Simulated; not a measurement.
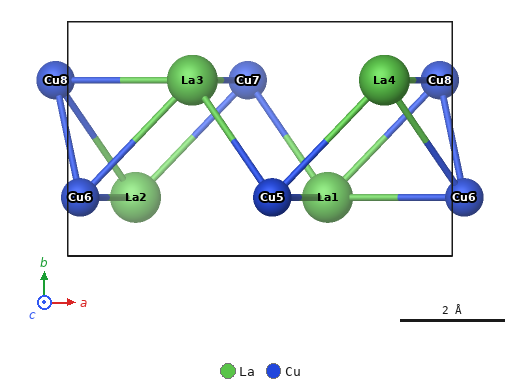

**Figure 1.** The input geometry (ball-and-stick view of the cell of the calculation, along the c axis; atoms are numbered from 1 in the order of the input). Near neighbours in the crystal (not all of them lie inside the picture): La has 7 Cu at 2.88 to 3.17 Å; Cu has 2 Cu at 2.58 Å and 7 La at 2.88 to 3.17 Å.

# Single-point calculation, with input and output: LaCu

LaCu (Pnma, 8 atoms in the cell), computed with DFT PBE, scalar-relativistic, plane waves, PAW, no spin polarisation.

The structure derives from a Materials Project entry. Figures and captions count atoms from 1; the log counts them from 0 in places.

The program's output:
```
Engine: dft, aarch64-unknown-linux-gnu
Pseudopotentials: kind: paw
Pseudopotential: La, paw, valence charge 11, recommended cutoff 420 eV (normal), La.paw
Pseudopotential: Cu, paw, valence charge 19, recommended cutoff 420 eV (normal), Cu.paw
Functional definition: PBE
  parameter kappa = 0.804
  parameter beta = 0.06672455060314922
  exchange = pbe_x(kappa = kappa, mu = beta*pi^2/3)
  correlation = pbe_c(beta = beta)
Crystal: 8 atoms, lattice volume = 185.021 Å³
Basis set: ecut = 500 eV, 4683 PW (Γ), exchange–correlation on 120×72×90 points (8 copies of the dense FFT grid, shifted against one another)
Bands: 72, of which v1, the nominal top of the filled ones, is band 60 counted from 1 (59 counted from 0)
Symmetry: 8 space group operations
Space group: Pnma (ITA 62), of the structure as read, at distance tolerance 5.7e-5 Å
k-points: 80 of 288
Non-local potential: La, projectors of the file, l = 0: 3, l = 1: 2, l = 2: 2, l = 3: 3
Non-local potential: Cu, projectors of the file, l = 0: 3, l = 1: 2, l = 2: 3, l = 3: 1
PAW form: soft (Blöchl's): semilocal exchange-correlation on the pseudo side does not see the compensation charge
PAW one-centre angular grid: La, 590 points (default); XC on 64 Gauss nodes
PAW one-centre angular grid: Cu, 590 points (default); XC on 64 Gauss nodes
Initial density: superposition of atomic densities (neutral atoms: chi_scale 0, normalization atom), corrected by the library's trained network
Initial wavefunctions: pseudopotential atomic-orbital guess
Functional: x = pbe(κ = 0.804, μ = 0.2195149727645171), c = pbe(β = 0.06672455060314922)
SCF iter   1: F=—  HF=-51502.312776 eV  |F-HF|=—  |Δ(HF+E_count)|=         —  Δρ=3.28e-3  dr2=1.17e-2  ethr=1.77e-3  ⟨swp⟩=7.6  Hψ=24414  notcnv=0
preconditioner: auto → Kerker (q_TF=auto, 2.538 Å⁻¹)  [metal: Δε(μ)=0.015 eV  Ē_g=8.118 eV  σ=0.050 eV  W_gap=0.17  n_scr=50 (ndim 8)  ℏωp=24.4 eV  f_vac=0.000  D(μ)=5.11/eV (n_scr^D=36)]
SCF iter   2: F=—  HF=-51502.321264 eV  |F-HF|=—  |Δ(HF+E_count)|=   8.49e-3  Δρ=2.13e-3  dr2=6.07e-3  ethr=9.76e-6  ⟨swp⟩=2.2  Hψ=11524  notcnv=0  defer=248
SCF iter   3: F=—  HF=-51502.322737 eV  |F-HF|=—  |Δ(HF+E_count)|=   1.47e-3  Δρ=2.13e-3  dr2=6.49e-3  ethr=5.05e-6  ⟨swp⟩=2.0  Hψ=7442  notcnv=0  defer=248
SCF iter   4: F=—  HF=-51502.322400 eV  |F-HF|=—  |Δ(HF+E_count)|=   3.37e-4  Δρ=1.13e-3  dr2=1.73e-3  ethr=5.05e-6  ⟨swp⟩=2.0  Hψ=7523  notcnv=0  defer=248
SCF iter   5: F=—  HF=-51502.322220 eV  |F-HF|=—  |Δ(HF+E_count)|=   1.80e-4  Δρ=4.44e-4  dr2=3.09e-4  ethr=1.44e-6  ⟨swp⟩=2.1  Hψ=6505  notcnv=0  defer=248
SCF iter   6: F=—  HF=-51502.322191 eV  |F-HF|=—  |Δ(HF+E_count)|=   2.88e-5  Δρ=5.52e-5  dr2=5.45e-6  ethr=2.57e-7  ⟨swp⟩=2.0  Hψ=7382  notcnv=0  defer=248
SCF iter   7: F=—  HF=-51502.322139 eV  |F-HF|=—  |Δ(HF+E_count)|=   5.21e-5  Δρ=4.80e-5  dr2=2.96e-6  ethr=4.54e-9  ⟨swp⟩=2.3  Hψ=8524  notcnv=0  defer=248
SCF iter   8: F=—  HF=-51502.322139 eV  |F-HF|=—  |Δ(HF+E_count)|=   5.12e-7  Δρ=7.67e-6  dr2=2.49e-7  ethr=2.47e-9  ⟨swp⟩=2.0  Hψ=7123  notcnv=0  defer=248
SCF iter   9: F=-51502.322139 eV  HF=-51502.322139 eV  |F-HF|=1.73e-8  |Δ(HF+E_count)|=   4.82e-8  Δρ=2.71e-6  dr2=2.90e-8  ethr=8.33e-11  ⟨swp⟩=12.8  Hψ=24797  notcnv=0
SCF 1 converged in 9 iterations: F = -51502.322139 eV  dr2 = 2.90e-8
  greatest PAW one-centre occupation: 1.000 electrons in one spin orbital (limit 2), on the Cu atom at site 7 (counted from 0), in its partial waves of l = 0
SCF converged after 9 iterations
Free energy (F): -51502.322139 eV
Harris-Foulkes:  -51502.322139 eV  (|F-HF|=1.73e-8)
Internal energy: -51502.315794 eV  (E = F + TS)
E sigma→0 (E₀):  -51502.318966 eV
Entropy (-TS):   -0.006345 eV (-0.793 meV/atom)
Fermi energy:    13.290586 eV
--- Per-component energies (eV) ---
  E_band       = -1813.162579
  E_kinetic    = 1978.520074
  E_local      = -23686.024390  (includes V_loc(G=0)·N_el)
  E_nonlocal   = 1925.778662
  E_hartree    = 10533.899425
  E_xc         = -919.071096
  E_vxc        = -1057.087473  (∫ρ·V_xc dr)
  E_paw        = -28306.066632  (= ΣΔE_a)
  E_vpaw       = -2042.152961  (= ΣTr[D̂ρ^β])
  E_aug_tail   = 0.000554  (compensation charges beyond the density's cutoff)
  E_ewald      = -13029.352391
  E_smearing   = -0.006345  (= −TS)
  E_closure    = 0.000000  (closes the sum)
  Σ components = -51502.322139   (vs F -51502.322139, Δ=0.00e0)
--- Forces (eV/Å), atoms counted from 1 ---
  atom   1  La    -0.07884642    -0.00000000     0.04998107
  atom   2  La    -0.07884642    -0.00000000    -0.04998107
  atom   3  La     0.07884642     0.00000000    -0.04998107
  atom   4  La     0.07884642     0.00000000     0.04998107
  atom   5  Cu     0.07724377     0.00000000    -0.11196964
  atom   6  Cu     0.07724377     0.00000000     0.11196964
  atom   7  Cu    -0.07724377     0.00000000     0.11196964
  atom   8  Cu    -0.07724377    -0.00000000    -0.11196964
  max |Σ_I F_I| component: 4.16e-17 eV/Å
--- Stress (GPa, compression-positive) ---
        4.687529      -0.000000      -0.000000
       -0.000000       4.177111      -0.000000
       -0.000000      -0.000000       5.344742
  P = ⅓ Tr σ = 4.7365 GPa (47.365 kbar)
--- Band table (eV; the first three rows and the last of 80) ---
  k-point 0: bands = ["-99.7417", "-99.7417", "-99.7378", "-99.7378", "-57.1522", "-57.1522", "-57.1444", "-57.1444", "-57.1087", "-57.1087", "-57.1047", "-57.1046", "-57.0677", "-57.0677", "-57.0307", "-57.0307", "-19.3648", "-19.2431", "-19.1919", "-19.1297", "-3.6012", "-3.5267", "-3.4087", "-3.3357", "-3.1381", "-3.0505", "-3.0138", "-2.8312", "-2.6711", "-2.6689", "-2.6538", "-2.5703", "7.5564", "9.0835", "9.3625", "9.4954", "9.6841", "9.6909", "9.6989", "9.7947", "9.8221", "9.8321", "9.8439", "9.9458", "9.9873", "10.1345", "10.1811", "10.2345", "10.2548", "10.2943", "10.3666", "10.4549", "10.4688", "10.5511", "11.3488", "11.3968", "11.8552", "12.3003", "12.3248", "13.1253", "13.2002", "13.9238", "14.0042", "14.3427", "14.5324", "14.7238", "14.7422", "14.8100", "14.8997", "14.9413", "15.0630", "15.1670"]
  k-point 1: bands = ["-99.7417", "-99.7417", "-99.7378", "-99.7378", "-57.1522", "-57.1522", "-57.1444", "-57.1444", "-57.1087", "-57.1087", "-57.1047", "-57.1046", "-57.0677", "-57.0677", "-57.0307", "-57.0307", "-19.3535", "-19.2351", "-19.2041", "-19.1366", "-3.6555", "-3.4537", "-3.3251", "-3.3043", "-3.2659", "-2.9852", "-2.9581", "-2.8679", "-2.7574", "-2.6740", "-2.6624", "-2.6011", "7.7628", "9.0171", "9.4609", "9.5148", "9.6197", "9.7239", "9.7326", "9.7990", "9.7993", "9.8085", "9.8585", "9.9477", "9.9739", "10.1407", "10.1905", "10.2037", "10.2163", "10.2431", "10.3624", "10.4797", "10.5388", "10.5510", "11.3863", "11.4636", "11.8532", "12.2050", "12.3182", "13.2199", "13.5076", "13.8631", "14.0422", "14.3028", "14.3633", "14.6885", "14.8062", "14.8129", "14.9080", "14.9603", "15.0555", "15.0581"]
  k-point 2: bands = ["-99.7417", "-99.7417", "-99.7378", "-99.7378", "-57.1522", "-57.1522", "-57.1444", "-57.1444", "-57.1087", "-57.1087", "-57.1047", "-57.1046", "-57.0677", "-57.0677", "-57.0307", "-57.0307", "-19.3226", "-19.2366", "-19.2135", "-19.1564", "-3.6614", "-3.4370", "-3.3320", "-3.2172", "-3.1481", "-2.9656", "-2.9617", "-2.9064", "-2.8714", "-2.7181", "-2.6870", "-2.6845", "8.2598", "8.8922", "9.5595", "9.5735", "9.6717", "9.7446", "9.7592", "9.7719", "9.7803", "9.8090", "9.8694", "9.8797", "9.9758", "10.0495", "10.1266", "10.1617", "10.2050", "10.2874", "10.2993", "10.5044", "10.5457", "10.5572", "11.4112", "11.7302", "12.1536", "12.1838", "12.3972", "13.1082", "13.3455", "13.7864", "14.1238", "14.2464", "14.3749", "14.6545", "14.8125", "14.8303", "14.9057", "14.9535", "15.0303", "15.0609"]
  k-point 79: bands = ["-99.7398", "-99.7398", "-99.7398", "-99.7398", "-57.1495", "-57.1495", "-57.1495", "-57.1495", "-57.1067", "-57.1067", "-57.1067", "-57.1067", "-57.0480", "-57.0480", "-57.0480", "-57.0480", "-19.2250", "-19.2250", "-19.2250", "-19.2250", "-3.6217", "-3.6217", "-3.6217", "-3.6217", "-3.0015", "-3.0015", "-3.0015", "-3.0015", "-2.6366", "-2.6366", "-2.6366", "-2.6366", "9.3047", "9.3047", "9.3047", "9.3047", "9.6828", "9.6828", "9.6828", "9.6828", "9.8904", "9.8904", "9.8904", "9.8904", "10.2575", "10.2575", "10.2575", "10.2575", "10.3256", "10.3256", "10.3256", "10.3256", "10.8250", "10.8250", "10.8250", "10.8250", "13.0896", "13.0896", "13.0896", "13.0896", "13.9863", "13.9863", "13.9863", "13.9863", "14.1330", "14.1330", "14.1330", "14.1330", "15.1669", "15.1669", "15.1669", "15.1669"]
--- Bader charges: 8 sites ---
  site symbol  charge [e]  shift [e]
     0     La      0.9579     0.0000
     1     La      0.9579     0.0000
     2     La      0.9579     0.0000
     3     La      0.9579     0.0000
     4     Cu     -0.9579     0.0000
     5     Cu     -0.9579     0.0000
     6     Cu     -0.9579     0.0000
     7     Cu     -0.9579     0.0000
  estimated error of the sums over rays = 5.9e-4 e
```

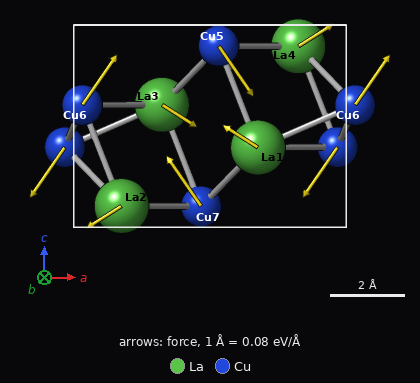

**Figure 2.** Forces on the atoms as yellow arrows (ball-and-stick view of the cell of the calculation, along the b axis; atoms are numbered from 1 in the order of the input). The largest act on all 4 Cu atoms (0.14 eV/Å); all 4 La atoms (0.09 eV/Å). The geometry is not a stationary point of this energy.

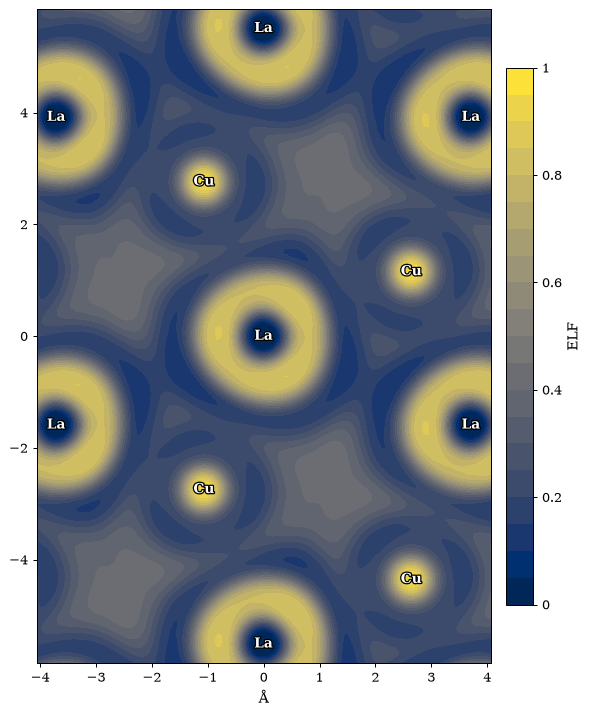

**Figure 3.** ELF on the (010) plane of the conventional cell. The section cuts through La and Cu sites. La–Cu (2.88 Å): the ELF is about 0.15 at the midpoint; no shared electron pair. La–Cu (2.96 Å): the ELF is about 0.20 at the midpoint (no localised pair between them). The strong features right at La and Cu lie inside the PAW spheres (semicore, d or f shells) and say nothing about bonding. The fields are those of the smooth PAW valence density.

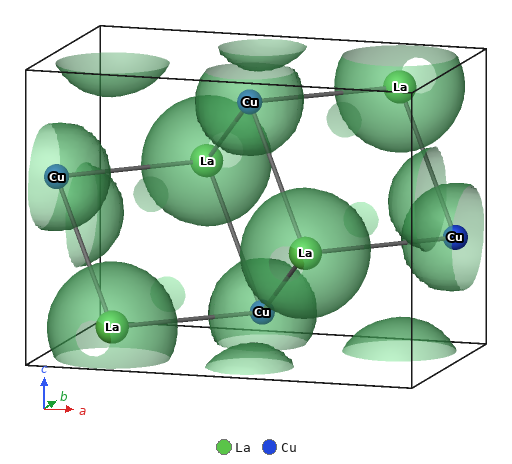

**Figure 4.** Isosurface of the valence charge density (pseudo) at 0.4 e/Å³ (green), seen slightly off an axis. Sticks mark near contacts. The outline is the cell set on symmetry axes. At this value the density breaks into separate islands; it holds about 80 % of the electrons treated as valence (semicore included). It is pinched off along the Cu–Cu (2.58 Å), La–Cu (2.88 Å), La–Cu (2.94 Å) and La–Cu (3.13 Å) contacts. On the grid the lowest density along these lines, outside the cores, is 0.26 e/Å³ (Cu–Cu, 2.58 Å), 0.21 e/Å³ (La–Cu, 2.88 Å), 0.2 e/Å³ (La–Cu, 2.94 Å) and 0.17 e/Å³ (La–Cu, 3.13 Å).

The run was set up as follows.

The input:
```yaml
crystal:
  lattice:
    - [7.4209244209, 0.0, 0.0]
    - [0.0, 4.5274715212, 0.0]
    - [0.0, 0.0, 5.5068930987]
  atoms:
    - { symbol: La, position: [0.67608204, 0.25, 0.39430231] }
    - { symbol: La, position: [0.17608204, 0.25, 0.10569769] }
    - { symbol: La, position: [0.32391796, 0.75, 0.60569769] }
    - { symbol: La, position: [0.82391796, 0.75, 0.89430231] }
    - { symbol: Cu, position: [0.53200944, 0.25, 0.89601544] }
    - { symbol: Cu, position: [0.03200944, 0.25, 0.60398456] }
    - { symbol: Cu, position: [0.46799056, 0.75, 0.10398456] }
    - { symbol: Cu, position: [0.96799056, 0.75, 0.39601544] }
basis:
  ecutwfc: 500
  fft_grid_basis: typed
kpoints:
  mp_grid: { grid: [6, 8, 6] }
hamiltonian:
  xc: pbe
  pseudopotentials: { kind: paw }
scf:
  occupations: { method: gaussian, width: 0.05 }
output:
  forces: true
  stress: true
  eigenvalues: true
  bader: true
  write_density: true
  volumetric_format: npy
  elf: true
```

Launch command:
```bash
dft run input.yaml --threads 2 --pin off --max-ram 4096MiB --backend cpu --events-out ev --progress --plain --runs-dir out
```

Key numbers:

- outcome: converged
- space group (tolerance 0.01 Å): Pnma (62)
- electrons treated: 120
- free energy: −51502.3221 eV
- Fermi energy: 13.291 eV
- gap on the k-point mesh: none (metallic)
- pressure: 4.74 GPa
- largest force (length of the vector): 0.136 eV/Å
- hardware: 2 threads of Arm Neoverse N1, 98 GiB of memory available, shared host
- wall time: 2.7 min (CPU time 5.3 min)
- peak memory: 1.2 GiB
